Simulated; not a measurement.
**Single-point calculation of La2Eu3Ga15Cu5 (part 1 of 2)**

La2Eu3Ga15Cu5 (25 atoms in the cell), computed with DFT PBE, scalar-relativistic, plane waves, PAW, spin-polarised.

The structure derives from an entry of the Crystallography Open Database. It belongs to a series of runs on one base structure; here: search for the state of the open shells. Figures and captions count atoms from 1; the log counts them from 0 in places.

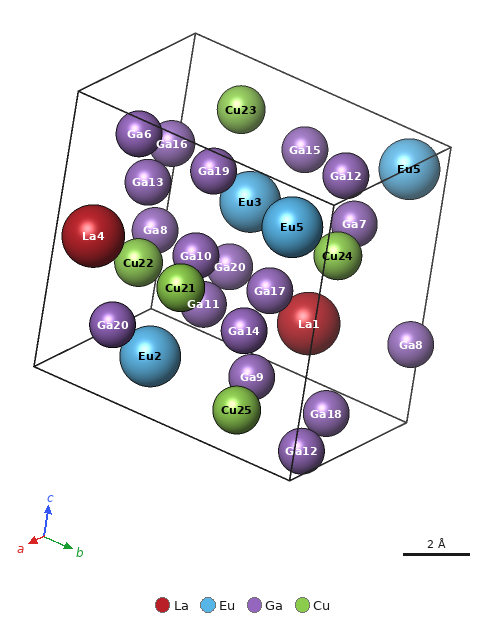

Fig. 1: The input geometry (spheres-only view of the cell of the calculation, seen slightly off an axis; atoms are numbered from 1 in the order of the input). An atom can appear more than once, as a periodic image.

### Summary

```csv
quantity,value
outcome,converged
electrons treated,363
free energy,−128682.0958 eV
Fermi energy,11.358 eV
gap on the k-point mesh,0.02 eV
net moment of the cell,20.03 μB
integrated absolute moment,22.04 μB
largest force (length of the vector),0.893 eV/Å
hardware,"8 threads of Arm Neoverse V1, 24 GiB of memory available, shared host"
wall time,13 s (CPU time 92 s)
peak memory,1.1 GiB
```

### Notes

The k-point mesh is coarse (a preliminary or cheap run), so energies and forces are approximate. The electronic state found may not be the lowest one. Warnings of the run: the state was not tested for a lower one.

### Input file
```yaml
crystal:
  lattice:
    - [2.1411577996, -6.4234733987, 5.2896771829]
    - [-6.4234733987, -2.1411577996, -5.2896771829]
    - [6.4234733987, 2.1411577996, -5.2896771829]
  atoms:
    - { symbol: La, position: [0.1960043416, 0.6612092658, 0.2608804709] }
    - { symbol: Eu, position: [0.5978896586, 0.2603522495, 0.0602084435], spin: 6.0 }
    - { symbol: Eu, position: [0.4029374034, 0.4578277018, 0.6618924963], spin: 6.0 }
    - { symbol: La, position: [0.8000827136, 0.0610934339, 0.4573897249] }
    - { symbol: Eu, position: [1.0003586243, 0.8612842855, 0.8631570326], spin: 6.0 }
    - { symbol: Ga, position: [0.8951852938, 0.2054083265, 0.9082248359] }
    - { symbol: Ga, position: [0.3021418219, 0.8109193352, 0.7065031698] }
    - { symbol: Ga, position: [0.1046899356, 0.0099424176, 0.3097794509] }
    - { symbol: Ga, position: [0.4993924085, 0.6041575667, 0.1064402238] }
    - { symbol: Ga, position: [0.7012464593, 0.408410477, 0.5087477624] }
    - { symbol: Ga, position: [0.3002876679, 0.3067432728, 0.2057019415] }
    - { symbol: Ga, position: [0.6964651006, 0.9067753763, 0.0047454521] }
    - { symbol: Ga, position: [0.5011878984, 0.1116521739, 0.6107589088] }
    - { symbol: Ga, position: [0.8976198214, 0.7058176734, 0.401069587] }
    - { symbol: Ga, position: [0.099944549, 0.5074140968, 0.8081687306] }
    - { symbol: Ga, position: [0.2027446805, 0.0586519784, 0.6664532152] }
    - { symbol: Ga, position: [0.6067276094, 0.6616514017, 0.4669033583] }
    - { symbol: Ga, position: [0.4005354794, 0.8585982163, 0.0591421477] }
    - { symbol: Ga, position: [0.7985116853, 0.4614235104, 0.8587717431] }
    - { symbol: Ga, position: [1.0047446403, 0.2642019114, 0.262326696] }
    - { symbol: Cu, position: [-0.0037427646, 0.4880162899, 0.4879387143] }
    - { symbol: Cu, position: [0.3969114821, 0.0834345105, 0.2855024511] }
    - { symbol: Cu, position: [0.2016350313, 0.2911202569, 0.8854523965] }
    - { symbol: Cu, position: [0.6023716974, 0.8877657349, 0.6862319234] }
    - { symbol: Cu, position: [0.7999430713, 0.6868920261, 0.0848080813] }
basis:
  ecutwfc: 420
kpoints:
  mp_grid: { grid: [1, 1, 1], shift: [0.0, 0.0, 0.0] }
hamiltonian:
  xc: pbe
scf:
  occupations: { method: gaussian, width: 0.05 }
output:
  forces: true
  stress: true
  eigenvalues: true
  populations: true
  hubbard: { sites: [{ species: Eu, l: f }] }
magnetization:
  spin_polarized: true
```

Run as:
```bash
dft run input.yaml --threads 8 --pin off --max-ram 14336MiB --backend cpu --events-out ev --progress --plain --runs-dir out
```

### The program's output
```
Warning: where an SCF of this run starts from atoms to list the orders of its open shells, Eu (sites 1, 2, 4, from 0) starts with 6.32 μB on its 4f shell, in the place of the 6.00 μB that the deck gives it: an open f shell starts with all that it can hold by Hund's first rule. To start from spheres of the given moment, type scf.initial_density.shell_occupations: []
La: projections on atomic orbitals take those of the free atom [Kr 4d10] 4f0 5s2 5p6 5d1 6s2, of charge +0.00 (hamiltonian.pseudopotentials.projection_atoms); the dataset's partial waves leave at most 1.9e-5 of an orbital's norm unspanned inside its sphere
Eu: projections on atomic orbitals take those of the free atom [Kr 4d10] 4f7 5s2 5p6 5d0 6s2, of charge +0.00 (hamiltonian.pseudopotentials.projection_atoms); the dataset's partial waves leave at most 1.0e-3 of an orbital's norm unspanned inside its sphere
Engine: dft, aarch64-unknown-linux-gnu
Pseudopotentials: kind: paw
Pseudopotential: La, paw, valence charge 11, recommended cutoff 420 eV (normal), La.paw
Pseudopotential: Eu, paw, valence charge 17, recommended cutoff 420 eV (normal), Eu.paw
Pseudopotential: Ga, paw, valence charge 13, recommended cutoff 420 eV (normal), Ga.paw
Pseudopotential: Cu, paw, valence charge 19, recommended cutoff 420 eV (normal), Cu.paw
Functional definition: PBE
  parameter kappa = 0.804
  parameter beta = 0.06672455060314922
  exchange = pbe_x(kappa = kappa, mu = beta*pi^2/3)
  correlation = pbe_c(beta = beta)
Crystal: 25 atoms, lattice volume = 485.017 Å³
Basis set: ecut = 420 eV, 9493 PW (Γ), exchange–correlation on 120×120×120 points (8 copies of the dense FFT grid, shifted against one another)
Bands: 229, of which v1, the nominal top of the filled ones, is band 182 counted from 1 (181 counted from 0)
Symmetry: 1 space group operations
Space group: P1 (ITA 1), of the structure as read, at distance tolerance 7.9e-5 Å
Magnetic group: BNS 1.1 (UNI 1), of the structure as read, at distance tolerance 7.9e-5 Å
k-points: 1
Non-local potential: La, projectors of the file, l = 0: 3, l = 1: 2, l = 2: 2, l = 3: 3
Non-local potential: Eu, projectors of the file, l = 0: 3, l = 1: 2, l = 2: 2, l = 3: 3
Non-local potential: Ga, projectors of the file, l = 0: 2, l = 1: 2, l = 2: 3, l = 3: 1
Non-local potential: Cu, projectors of the file, l = 0: 3, l = 1: 2, l = 2: 3, l = 3: 1
PAW form: soft (Blöchl's): semilocal exchange-correlation on the pseudo side does not see the compensation charge
PAW one-centre angular grid: La, 590 points (default); XC on 64 Gauss nodes
PAW one-centre angular grid: Eu, 590 points (default); XC on 64 Gauss nodes
PAW one-centre angular grid: Ga, 590 points (default); XC on 64 Gauss nodes
PAW one-centre angular grid: Cu, 590 points (default); XC on 64 Gauss nodes
Initial density: superposition of atomic densities (chi_scale 0.1, normalization cell, long waves kept (reshape's long-wave potential 0.03 eV rms))
Starting moments: Σ|m| = 18 μB on 3 of 25 sites
Initial wavefunctions: pseudopotential atomic-orbital guess
Functional: x = pbe(κ = 0.804, μ = 0.2195149727645171), c = pbe(β = 0.06672455060314922)
SCF iter   1: F=—  HF=-128713.700212 eV  |F-HF|=—  |Δ(HF+E_count)|=         —  Δρ=3.05e-1 (↑3.05e-1 ↓3.04e-1)  dr2=2.32e3  dr2_m=7.56e-1  M=19.106 μB ∫|m|=20.742 μB  β_m=0.30  ethr=3.10e-3  ⟨swp⟩=6.0  Hψ=1572  notcnv=0
Mixer restart at iter 1: flushing history
preconditioner: auto → Kerker (q_TF=auto, 2.600 Å⁻¹)  [metal: Δε(μ)=0.007 eV  Ē_g=11.345 eV  σ=0.050 eV  W_gap=0.08  n_scr=144 (ndim 8)  ℏωp=29.8 eV  f_vac=0.000  D(μ)=124.78/eV (n_scr^D=2618)]
spin=Collinear: Kerker preconditioning applied to the charge; magnetization (m = ρ↑ − ρ↓) channel mixes plain (no charge-response kernel on spin).
SCF iter   2: F=—  HF=-128778.504472 eV  |F-HF|=—  |Δ(HF+E_count)|=    6.48e1  Δρ=1.35e-1 (↑1.35e-1 ↓1.35e-1)  dr2=2.21e2  dr2_m=2.11e-1  M=18.714 μB ∫|m|=20.456 μB  β_m=0.26  ethr=3.10e-3  ⟨swp⟩=5.0  Hψ=1338  notcnv=0  defer=55
SCF iter   3: F=—  HF=-128706.623482 eV  |F-HF|=—  |Δ(HF+E_count)|=    7.19e1  Δρ=7.31e-2 (↑7.27e-2 ↓7.31e-2)  dr2=7.82e1  dr2_m=1.83e-1  M=18.663 μB ∫|m|=20.705 μB  β_m=0.42  ethr=3.10e-3  ⟨swp⟩=3.5  Hψ=1086  notcnv=0  defer=65
SCF iter   4: F=—  HF=-128688.952902 eV  |F-HF|=—  |Δ(HF+E_count)|=    1.77e1  Δρ=2.96e-2 (↑2.85e-2 ↓2.96e-2)  dr2=1.80e1  dr2_m=1.00e-1  M=18.763 μB ∫|m|=21.072 μB  β_m=0.71  ethr=3.10e-3  ⟨swp⟩=4.0  Hψ=1083  notcnv=0  defer=67
SCF iter   5: F=—  HF=-128686.770472 eV  |F-HF|=—  |Δ(HF+E_count)|=    2.18e0  Δρ=3.93e-2 (↑3.93e-2 ↓3.82e-2)  dr2=2.14e1  dr2_m=1.48e-2  M=18.954 μB ∫|m|=21.609 μB  β_m=0.56  ethr=3.10e-3  ⟨swp⟩=2.5  Hψ=920  notcnv=0  defer=67
SCF iter   6: F=—  HF=-128683.278096 eV  |F-HF|=—  |Δ(HF+E_count)|=    3.49e0  Δρ=2.10e-2 (↑2.10e-2 ↓2.02e-2)  dr2=6.95e0  dr2_m=8.85e-3  M=19.007 μB ∫|m|=21.773 μB  β_m=0.49  ethr=3.10e-3  ⟨swp⟩=2.0  Hψ=913  notcnv=0  defer=67
SCF iter   7: F=—  HF=-128682.638823 eV  |F-HF|=—  |Δ(HF+E_count)|=   6.39e-1  Δρ=1.21e-2 (↑1.21e-2 ↓1.17e-2)  dr2=2.96e0  dr2_m=9.61e-3  M=19.104 μB ∫|m|=21.789 μB  β_m=0.74  ethr=1.91e-3  ⟨swp⟩=2.0  Hψ=638  notcnv=0  defer=67
SCF iter   8: F=—  HF=-128682.144727 eV  |F-HF|=—  |Δ(HF+E_count)|=   4.94e-1  Δρ=5.68e-3 (↑5.68e-3 ↓5.43e-3)  dr2=4.47e-1  dr2_m=1.45e-3  M=19.456 μB ∫|m|=22.011 μB  β_m=0.87  ethr=8.14e-4  ⟨swp⟩=5.5  Hψ=848  notcnv=0  defer=67
SCF iter   9: F=—  HF=-128682.213083 eV  |F-HF|=—  |Δ(HF+E_count)|=   6.84e-2  Δρ=7.82e-3 (↑7.82e-3 ↓7.36e-3)  dr2=7.85e-1  dr2_m=1.58e-3  M=19.596 μB ∫|m|=22.016 μB  β_m=0.58  ethr=1.23e-4  ⟨swp⟩=5.5  Hψ=958  notcnv=0  defer=58
SCF iter  10: F=—  HF=-128682.103606 eV  |F-HF|=—  |Δ(HF+E_count)|=   1.09e-1  Δρ=2.37e-3 (↑2.37e-3 ↓2.35e-3)  dr2=8.47e-2  dr2_m=3.16e-4  M=19.661 μB ∫|m|=22.046 μB  β_m=0.58  ethr=1.23e-4  ⟨swp⟩=3.0  Hψ=868  notcnv=0  defer=58
preconditioner: auto → Resta (q_TF=auto, 2.600 Å⁻¹)  ε∞=6.7  [insulator: Δε(μ)=0.066 eV  Ē_g=12.519 eV  σ=0.050 eV  W_gap=0.54  n_scr=144 (ndim 8)  ℏωp=29.8 eV  f_vac=0.000  D(μ)=39.06/eV (n_scr^D=470)  ε∞_Penn≈6.7]
spin=Collinear: Resta preconditioning applied to the charge; magnetization (m = ρ↑ − ρ↓) channel mixes plain (no charge-response kernel on spin).
SCF iter  11: F=—  HF=-128682.089869 eV  |F-HF|=—  |Δ(HF+E_count)|=         —  Δρ=6.08e-4 (↑6.08e-4 ↓5.44e-4)  dr2=4.80e-3  dr2_m=1.23e-4  M=19.676 μB ∫|m|=22.022 μB  β_m=0.58  ethr=2.33e-5  ⟨swp⟩=2.0  Hψ=670  notcnv=0  defer=58
Mixer restart at iter 11: flushing history
SCF iter  12: F=—  HF=-128682.093746 eV  |F-HF|=—  |Δ(HF+E_count)|=   3.88e-3  Δρ=4.77e-4 (↑4.71e-4 ↓4.77e-4)  dr2=3.16e-3  dr2_m=7.57e-5  M=19.710 μB ∫|m|=22.014 μB  β_m=0.58  ethr=1.32e-6  ⟨swp⟩=2.0  Hψ=857  notcnv=0  defer=58
SCF iter  13: F=—  HF=-128682.094150 eV  |F-HF|=—  |Δ(HF+E_count)|=   4.04e-4  Δρ=5.76e-4 (↑5.76e-4 ↓5.03e-4)  dr2=3.98e-3  dr2_m=6.74e-5  M=19.726 μB ∫|m|=22.009 μB  β_m=0.33  ethr=8.71e-7  ⟨swp⟩=2.0  Hψ=822  notcnv=0  defer=58
SCF iter  14: F=—  HF=-128682.094242 eV  |F-HF|=—  |Δ(HF+E_count)|=   9.28e-5  Δρ=1.64e-4 (↑1.64e-4 ↓1.30e-4)  dr2=2.74e-4  dr2_m=4.98e-5  M=19.759 μB ∫|m|=22.003 μB  β_m=0.54  ethr=8.71e-7  ⟨swp⟩=2.0  Hψ=820  notcnv=0  defer=58
SCF iter  15: F=—  HF=-128682.094364 eV  |F-HF|=—  |Δ(HF+E_count)|=   1.21e-4  Δρ=1.28e-4 (↑8.08e-5 ↓1.28e-4)  dr2=6.99e-5  dr2_m=2.97e-5  M=19.802 μB ∫|m|=21.998 μB  β_m=0.63  ethr=7.56e-8  ⟨swp⟩=2.0  Hψ=800  notcnv=0  defer=58
SCF iter  16: F=—  HF=-128682.095514 eV  |F-HF|=—  |Δ(HF+E_count)|=   1.15e-3  Δρ=8.98e-5 (↑8.10e-5 ↓8.98e-5)  dr2=4.55e-5  dr2_m=2.41e-5  M=19.818 μB ∫|m|=21.996 μB  β_m=0.81  ethr=1.93e-8  ⟨swp⟩=2.0  Hψ=822  notcnv=0  defer=58
SCF iter  17: F=—  HF=-128682.095627 eV  |F-HF|=—  |Δ(HF+E_count)|=   1.13e-4  Δρ=1.27e-4 (↑8.28e-5 ↓1.27e-4)  dr2=1.09e-4  dr2_m=1.63e-5  M=19.852 μB ∫|m|=21.994 μB  β_m=0.63  ethr=1.25e-8  ⟨swp⟩=2.0  Hψ=822  notcnv=0  defer=58
SCF iter  18: F=—  HF=-128682.095713 eV  |F-HF|=—  |Δ(HF+E_count)|=   8.62e-5  Δρ=8.65e-5 (↑8.65e-5 ↓6.29e-5)  dr2=5.35e-5  dr2_m=9.42e-6  M=19.900 μB ∫|m|=21.991 μB  β_m=0.71  ethr=1.25e-8  ⟨swp⟩=2.0  Hψ=822  notcnv=0  defer=58
SCF iter  19: F=—  HF=-128682.095778 eV  |F-HF|=—  |Δ(HF+E_count)|=   6.44e-5  Δρ=5.24e-5 (↑5.24e-5 ↓3.36e-5)  dr2=1.78e-5  dr2_m=4.39e-6  M=19.955 μB ∫|m|=21.988 μB  β_m=0.83  ethr=1.25e-8  ⟨swp⟩=2.0  Hψ=813  notcnv=0  defer=58
SCF iter  20: F=—  HF=-128682.095802 eV  |F-HF|=—  |Δ(HF+E_count)|=   2.40e-5  Δρ=3.08e-5 (↑3.08e-5 ↓3.04e-5)  dr2=9.83e-6  dr2_m=1.46e-6  M=19.986 μB ∫|m|=21.987 μB  β_m=0.89  ethr=4.90e-9  ⟨swp⟩=2.0  Hψ=819  notcnv=0  defer=58
SCF iter  21: F=—  HF=-128682.095818 eV  |F-HF|=—  |Δ(HF+E_count)|=   1.63e-5  Δρ=4.47e-5 (↑4.47e-5 ↓3.68e-5)  dr2=2.13e-5  dr2_m=8.03e-7  M=20.009 μB ∫|m|=21.986 μB  β_m=0.89  ethr=2.71e-9  ⟨swp⟩=2.0  Hψ=824  notcnv=0  defer=58
SCF iter  22: F=—  HF=-128682.095817 eV  |F-HF|=—  |Δ(HF+E_count)|=   1.14e-6  Δρ=2.53e-5 (↑2.53e-5 ↓2.35e-5)  dr2=7.42e-6  dr2_m=6.48e-7  M=20.017 μB ∫|m|=21.986 μB  β_m=0.86  ethr=2.71e-9  ⟨swp⟩=2.0  Hψ=822  notcnv=0  defer=58
SCF iter  23: F=—  HF=-128682.095820 eV  |F-HF|=—  |Δ(HF+E_count)|=   2.90e-6  Δρ=1.56e-5 (↑1.35e-5 ↓1.56e-5)  dr2=2.37e-6  dr2_m=2.58e-7  M=20.018 μB ∫|m|=21.985 μB  β_m=0.76  ethr=2.04e-9  ⟨swp⟩=2.0  Hψ=820  notcnv=0  defer=58
SCF iter  24: F=—  HF=-128682.095821 eV  |F-HF|=—  |Δ(HF+E_count)|=   1.18e-6  Δρ=1.53e-5 (↑1.53e-5 ↓1.21e-5)  dr2=2.07e-6  dr2_m=1.92e-7  M=20.024 μB ∫|m|=21.985 μB  β_m=0.61  ethr=6.52e-10  ⟨swp⟩=2.0  Hψ=823  notcnv=0  defer=58
SCF iter  25: F=—  HF=-128682.095821 eV  |F-HF|=—  |Δ(HF+E_count)|=   9.41e-8  Δρ=6.66e-6 (↑6.30e-6 ↓6.66e-6)  dr2=3.10e-7  dr2_m=1.06e-7  M=20.025 μB ∫|m|=21.985 μB  β_m=0.80  ethr=5.69e-10  ⟨swp⟩=2.0  Hψ=564  notcnv=0  defer=58
SCF iter  26: F=—  HF=-128682.095821 eV  |F-HF|=—  |Δ(HF+E_count)|=   6.53e-7  Δρ=7.15e-6 (↑7.15e-6 ↓5.58e-6)  dr2=3.93e-7  dr2_m=6.32e-8  M=20.028 μB ∫|m|=21.985 μB  β_m=0.72  ethr=8.55e-11  ⟨swp⟩=2.0  Hψ=822  notcnv=0  defer=58
SCF iter  27: F=—  HF=-128682.095822 eV  |F-HF|=—  |Δ(HF+E_count)|=   4.16e-7  Δρ=3.76e-6 (↑3.76e-6 ↓2.33e-6)  dr2=1.08e-7  dr2_m=2.01e-8  M=20.030 μB ∫|m|=21.984 μB  β_m=0.64  ethr=8.55e-11  ⟨swp⟩=2.0  Hψ=820  notcnv=0  defer=58
SCF iter  28: F=—  HF=-128682.095822 eV  |F-HF|=—  |Δ(HF+E_count)|=   6.80e-8  Δρ=1.82e-6 (↑1.46e-6 ↓1.82e-6)  dr2=2.30e-8  dr2_m=5.28e-9  M=20.031 μB ∫|m|=21.984 μB  β_m=0.69  ethr=2.97e-11  ⟨swp⟩=2.0  Hψ=822  notcnv=0  defer=58
SCF iter  29: F=—  HF=-128682.095822 eV  |F-HF|=—  |Δ(HF+E_count)|=   4.27e-8  Δρ=2.04e-6 (↑2.04e-6 ↓1.90e-6)  dr2=4.75e-8  dr2_m=1.70e-9  M=20.031 μB ∫|m|=21.984 μB  β_m=0.54  ethr=6.34e-12  ⟨swp⟩=2.0  Hψ=824  notcnv=0  defer=58
SCF iter  30: F=—  HF=-128682.095822 eV  |F-HF|=—  |Δ(HF+E_count)|=  2.62e-10  Δρ=1.02e-6 (↑1.02e-6 ↓7.11e-7)  dr2=9.03e-9  dr2_m=8.63e-10  M=20.032 μB ∫|m|=21.984 μB  β_m=0.51  ethr=6.34e-12  ⟨swp⟩=2.0  Hψ=822  notcnv=0  defer=58
SCF iter  31: F=-128682.095822 eV  HF=-128682.095822 eV  |F-HF|=5.08e-8  |Δ(HF+E_count)|=   6.43e-9  Δρ=2.84e-6 (↑2.84e-6 ↓6.70e-7)  dr2=5.09e-8  dr2_m=8.98e-9  M=20.031 μB ∫|m|=21.984 μB  ethr=2.49e-12  ⟨swp⟩=10.5  Hψ=2116  notcnv=0
SCF 1 converged in 31 iterations: F = -128682.095822 eV  dr2 = 5.09e-8
  greatest PAW one-centre occupation: 1.000 electrons in one spin orbital (limit 2), on the Cu atom at site 22 (counted from 0), in its partial waves of l = 0
```

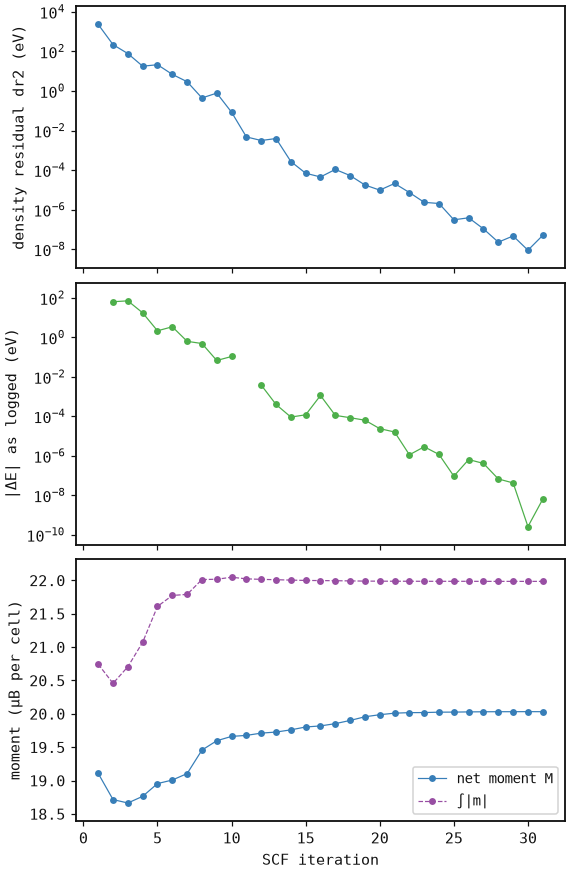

Fig. 2: Convergence of the self-consistent field: density residual dr2, size of the energy change and magnetic moment against the SCF iteration. The residual falls unevenly and jumps up by a factor of two or more 4 times on the way down. The net moment goes from 19.1 to 20.0 μB per cell.

```
SCF converged after 31 iterations
Magnetization: 20.0313 μB (191.5156 up, 171.4844 down)
Absolute magnetization: 22.0426 μB (∫|ρ↑−ρ↓|, with the PAW one-centre terms)
Spin contamination: 1.2441 ħ² per cell (⟨S²⟩ above its minimum at these occupations)
Per-site moments (μB) at R_I (Å): [(-0.027995361937266934, 1.312477148001687), (6.650868969176131, 1.3026140356779443), (6.653743920667207, 1.3012814959371197), (-0.03704052505769458, 1.3179422380441743), (6.663633920658516, 1.3057791934080116), (-0.006529204990769409, 1.0150213921870643), (-0.00803525481588446, 1.029266559822372), (-0.012039814754240931, 1.0108739803261293), (-0.011189101110213463, 1.011680779988005), (-0.00833640744543876, 1.0115513841043553), (-0.014640144199154334, 1.03154327597616), (-0.01369119200661878, 1.0251636128646797), (-0.0008829356758761939, 1.033815826259749), (-0.011888872204334025, 1.0162050935067002), (-0.011524836618708671, 1.0143243972516816), (-0.01866656307287028, 0.9882407080223984), (-0.0024285270894316867, 0.9817157002252469), (-0.002299599766687535, 0.9924755699887154), (-0.019135926366515316, 0.9820660514840995), (-0.010821970653143555, 0.9994579578741042), (-0.027542112479734922, 0.9994579578741042), (-0.013442813927101848, 0.9924755699887154), (-0.015490967425098756, 0.9882407080223984), (-0.014953390290963129, 0.9817157002252469), (-0.012498612966927352, 0.9820660514840995)]
Free energy (F): -128682.095822 eV
Harris-Foulkes:  -128682.095822 eV  (|F-HF|=5.08e-8)
Internal energy: -128682.049151 eV  (E = F + TS)
E sigma→0 (E₀):  -128682.072487 eV
Entropy (-TS):   -0.046671 eV (-1.867 meV/atom)
Fermi energy:    11.357582 eV
--- Per-component energies (eV) ---
  E_band       = -2479.233644
  E_kinetic    = 4687.694718
  E_local      = -60003.046370  (includes V_loc(G=0)·N_el)
  E_nonlocal   = 9842.394925
  E_hartree    = 27234.123109
  E_xc         = -2316.603202
  E_vxc        = -2378.838840  (∫ρ·V_xc dr)
  E_paw        = -68067.998341  (= ΣΔE_a)
  E_vpaw       = -9095.685636  (= ΣTr[D̂ρ^β])
  E_aug_tail   = -0.000191  (compensation charges beyond the density's cutoff)
  E_ewald      = -40058.613799
  E_smearing   = -0.046671  (= −TS)
  E_closure    = -0.000000  (closes the sum)
  Σ components = -128682.095822   (vs F -128682.095822, Δ=0.00e0)
```
